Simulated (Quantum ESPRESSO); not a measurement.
# Energy of MnPd against its magnetic moment

MnPd (space group P4/mmm, No. 123); a = 2.877 Å and c = 3.585 Å. The total spin moment was held at a series of values (the cell holds 2 atoms), calculated in Quantum ESPRESSO with the LDA functional (a plane-wave cutoff of 544 eV and 10 × 10 × 10 k-points). The second plot shows the slope dE/dM, which is the magnetic field needed to hold each moment (1 meV/μB is 17.3 T). Energies count from the state without a moment.

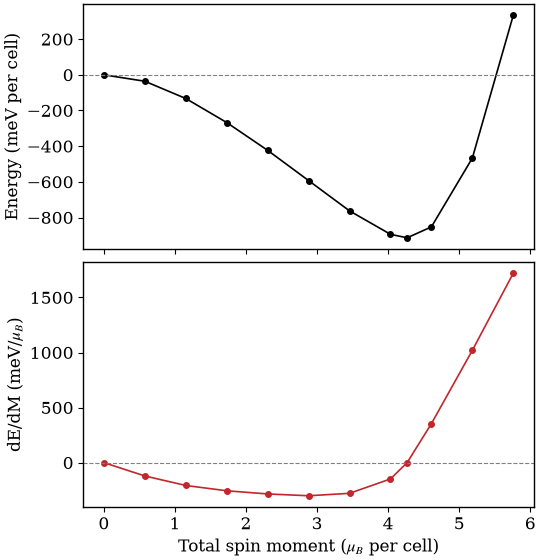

The curve falls from the start: without spin the crystal is unstable towards a moment, as by Stoner's criterion. A run with a free moment settles at 4.27 μB per cell, where the slope vanishes. The lowest point of the curve is 914 meV below the state without spin. Holding 5.76 μB would take about 30000 T, far more than any laboratory magnet gives. Only uniform moments are compared here, while the real crystal is an antiferromagnet below about 780 K (arXiv:2003.11569).

Measured cost of this study's runs, whether or not they are used above (Quantum ESPRESSO's pw.x, SCF, LDA, spin-polarised, MnPd, 2 atoms, k-mesh 10×10×10, cutoff 544.2 eV): 12 runs, 50 to 88 s each, on 2 MPI ranks of Intel Xeon Platinum 8259CL at 2.50GHz (Skylake/Cascade Lake), shared host.

[This study's Quantum ESPRESSO runs used version 7.5.]
